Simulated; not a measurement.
# CrS2Cl2: inputs that go wrong

1 input was typed for CrS2Cl2. Each is run as it stands; the log then has to tell whether the result can be used.

Program: an electronic-structure code, Gaussian basis. Level of theory: the settings change from run to run. These are calculated values, not measurements.

**1. The molecule**

The geometry comes from an earlier relaxation with r2SCAN-D4/def2-SVP; it is a stationary point.

5 atoms, charge 0, spin multiplicity 1.

Atoms are counted from 1 here; the program's logs count them from 0.

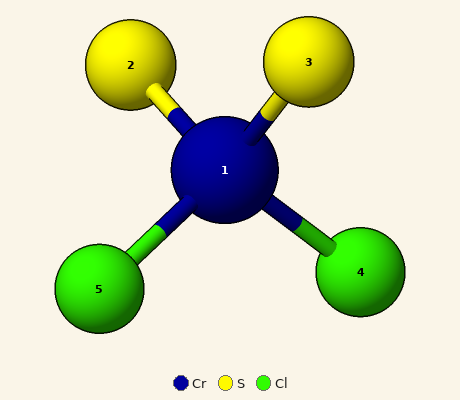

The structure; chromium blue, sulfur yellow, chlorine green; atoms are numbered from 1 in the order of the file.

**2. Input 1**

Contents of in.yaml:

```yaml
crystal:
  periodic: [false, false, false]
  atoms:
    - {symbol: Cr, position_ang: [0.013636, -0.000025, 0.009562]}
    - {symbol: S, position_ang: [0.032066, -0.016037, 1.983023]}
    - {symbol: S, position_ang: [1.874445, 0.011108, -0.648027]}
    - {symbol: Cl, position_ang: [-0.965539, 1.751069, -0.658053]}
    - {symbol: Cl, position_ang: [-0.954608, -1.746115, -0.686504]}
basis:
  gaussian: {orbitals: pcseg-2, final_grid: {core_spheres: 1, valence_spheres: 1, degree: 3}}
hamiltonian: {xc: {name: r2SCAN}}
scf: {omitted_lower_state_checks: [starts]}
```

Run with:

```bash
dft run in.yaml --threads 4 --pin off --events-out ev --progress --plain --max-ram 3916MiB
```

The log of the run:

```text
Functional definition: r2SCAN
  name "r2SCAN"
  cite "Furness, Kaplan, Ning, Perdew & Sun, J. Phys. Chem. Lett. 11, 8208 (2020) doi:10.1021/acs.jpclett.0c02405"
  cite "Furness, Kaplan, Ning, Perdew & Sun, J. Phys. Chem. Lett. 11, 9248 (2020) doi:10.1021/acs.jpclett.0c03077"
  parent r2scan
  parameter k0 = 0.174
  parameter k1 = 0.065
  parameter a1 = 4.9479
  exchange = r2scan_x(k0 = k0, k1 = k1, a1 = a1)
  correlation = r2scan_c
these checks for a lower state are left out or cut short: starts
1474 factors; their error is unknown
mean field evaluation 1: about -75123.9491 eV, gradient 1.1e2 eV
mean field evaluation 2: about -74955.5647 eV, gradient 2.6e2 eV
mean field evaluation 4: about -74976.9237 eV, gradient 3.4e2 eV
mean field evaluation 8: about -75121.3451 eV, gradient 5.8e2 eV
mean field evaluation 16: about -75943.7597 eV, gradient 2.1e2 eV
a density is far from that of the atoms, so the factors are made again for it
1704 factors; integrals over basis functions are off by at most 2.7e-4 eV
mean field evaluation 32: about -73895.9072 eV, gradient 7.0e2 eV
mean field evaluation 64: about -76276.8857 eV, gradient 7.1e0 eV
mean field -76277.04013751 eV, -2803.1295226186 hartree, gradient 1.5e-5 eV, S^2 0.000000; 0 other end points of the search recorded, 0 dependent functions left out
reference -76277.04013848 eV, -2803.1295226543 hartree; 45, 45 occupied and 147, 147 virtual orbitals, 1704 factors
Total energy: -76277.04013848 eV, -2803.1295226543 hartree
Checks for a lower state left out: starts
```

It took 13 s on 4 threads of Arm Neoverse V1, shared host.

What is wrong: It ended without an error, which proves nothing about the input. The integration grid is far too coarse. Its energy carries the error of the grid. Fix: drop final_grid and take the default grid.

**3. Summary**

| input | level | ended | cause | time |
| --- | --- | --- | --- | --- |
| 1 | r2SCAN/pcseg-2 | converged | the integration grid is far too coarse | 13 s |

**Reading.** 1 converged. The dangerous case is the input that converges on a wrong geometry, charge, spin, basis or grid: often only a look at the input shows it.
